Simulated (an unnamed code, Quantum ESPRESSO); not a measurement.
# Equation of state of fluorite CaF2

How stiff is fluorite CaF2 under hydrostatic load? Each row relaxes cell and atoms at a set pressure. The phase is followed to these pressures whether or not it stays the stable one.

Calculated with Quantum ESPRESSO 7.5, PBEsol, GBRV 1.5 ultrasoft potentials, cutoff 680 eV, Fermi–Dirac smearing 0.02 eV, k-mesh 9×9×9, no spin polarisation, no spin-orbit coupling.

Reference cell, relaxed at zero pressure with PBEsol (Fm-3m): a = 3.8320 Å, b = 3.8320 Å, c = 3.8320 Å, α = 60.00°, β = 60.00°, γ = 60.00°.

```csv
atom,x,y,z
Ca,0.0000,0.0000,0.0000
F,0.2500,0.2500,0.2500
F,0.7500,0.7500,0.7500
```

| V (Å³/atom) | V/V0 | P (GPa) | E − E0 (meV/atom) |
| --- | --- | --- | --- |
| 12.6008 | 0.9501 | 4.988 | 9.9 |
| 12.0820 | 0.9109 | 9.998 | 34.0 |
| 11.6586 | 0.8790 | 14.993 | 66.9 |
| 11.3009 | 0.8520 | 19.986 | 105.9 |
| 10.7195 | 0.8082 | 29.973 | 195.9 |

V0 = 13.2632 Å³ an atom, where the residual pressure P0 is +0.001 GPa. **Question.** Fit the Birch–Murnaghan law and give the pressure and the energy at V = 13.9706 Å³ an atom, a row left out above.

With the Eulerian strain f = ½[(V0/V)^(2/3) − 1] and F = (P − P0)/[3f(1 + 2f)^(5/2)], the third-order law is the line F = B0 + (3/2) B0 (B′ − 4) f.

| f | F (GPa) |
| --- | --- |
| 0.07626 | 91.87 |
| 0.05632 | 90.57 |
| 0.04488 | 89.81 |
| 0.03208 | 88.92 |
| 0.01737 | 87.86 |

A straight line through the 5 rows: the means are 0.04538 for f and 89.806 for F, Σ(Δx)² = 0.002035 and ΣΔxΔy = 0.1384, so the slope is 0.1384/0.002035 = 68.003 and the intercept 89.806 − (68.003)(0.04538) = 86.72.

Hence B0 = 86.7 GPa and B′ = 4 + (68.0)/(1.5 × 86.7) = 4.52. For the withheld volume f = −0.01702, F = 85.56 GPa and P = −4.01 GPa, an extrapolation past the fitted rows. The run itself gives −4.01 GPa, so the estimate misses by 0.00 GPa, a rounding's worth.

Integrating the same law gives E − E0 = (9/2) B0 V0 f²[1 + (B′ − 4) f] + P0(V0 − V), with 1 GPa Å³ = 6.2415 meV: 9.3 meV an atom. The run itself gives 9.2 meV, so the estimate misses by 0.1 meV; the fitted rows themselves lie up to 0.5 meV off the law.

The same fit over all rows at other levels or in other programs gives B0 = 87 GPa with PBEsol (unnamed code).

Measured volume: 13.588 Å³ an atom (doi:10.1107/S1600576714003379, 298 K), so V0 is −2.4 % off. A stiffness follows the volume as d ln B/d ln V = −B′, which moves B0 by about −10 % when it is taken at the measured volume.

The calculation is for a static lattice, while measurements hold thermal and zero-point motion.

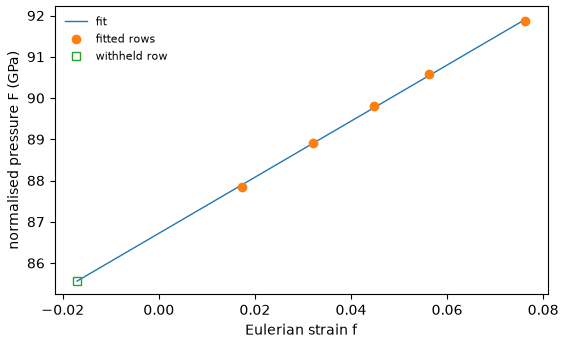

The fitted law, the rows behind it and the withheld row.

Wall times in the study that this comes from, which may hold more runs than are used here (PBEsol, CaF2, 3 atoms, k-mesh 9×9×9), on shared hosts:

| program | run | cutoff | hardware | runs | wall time |
| --- | --- | --- | --- | --- | --- |
| unnamed code | cell relaxation | 600 eV | 4 threads of Arm Neoverse V1 | 1 | 3.1 s |
| unnamed code | cell relaxation and bands | 600 eV | 4 threads of Arm Neoverse V1 | 7 | 3.3 to 4.5 s each |

[Logs are printed without paths, hosts, clocks, repeated set-up lines and the standing remarks that a program may print on its own settings, such as how far it seeks lower states.]
